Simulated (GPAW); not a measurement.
# Bands of AgRhO₂ along high-symmetry lines

AgRhO₂ (space group R3̄m, No. 166); a = 3.118 Å and c = 18.999 Å. The plot shows bands computed with LDA in GPAW (a plane-wave cutoff of 600 eV). Dots are the computed points. Zero is the top of the valence band.

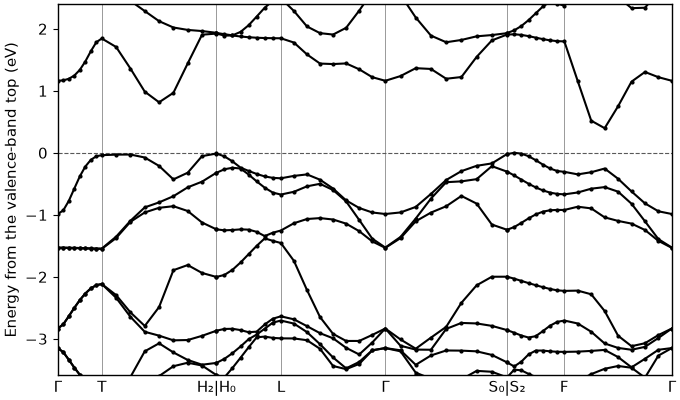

Along this path the valence-band top lies between S₂ and F (about 12 % of the way from S₂) and the conduction-band bottom between F and Γ (about 37 % of the way from F). That makes an indirect gap of 0.40 eV. Vertical transitions start at 0.65 eV, between F and Γ (about 37 % of the way from F). Gaps from LDA tend to fall short of measured ones, often by a third or more. Spin–orbit coupling isn't included. Whether AgRhO₂ takes this structure at room conditions isn't tested here.

Wall times in the study that this comes from, which may hold more runs than are used here (GPAW, LDA, AgRhO2, 4 atoms, cutoff 600 eV), all on 4 MPI ranks of Arm Neoverse V1, shared host:

| run | k-mesh | wall time |
| --- | --- | --- |
| SCF | 8×8×8 | 70 s |
| bands | – | 48 s |

Each time is that of one step. Some steps read the files of earlier runs, which need not all be listed here.
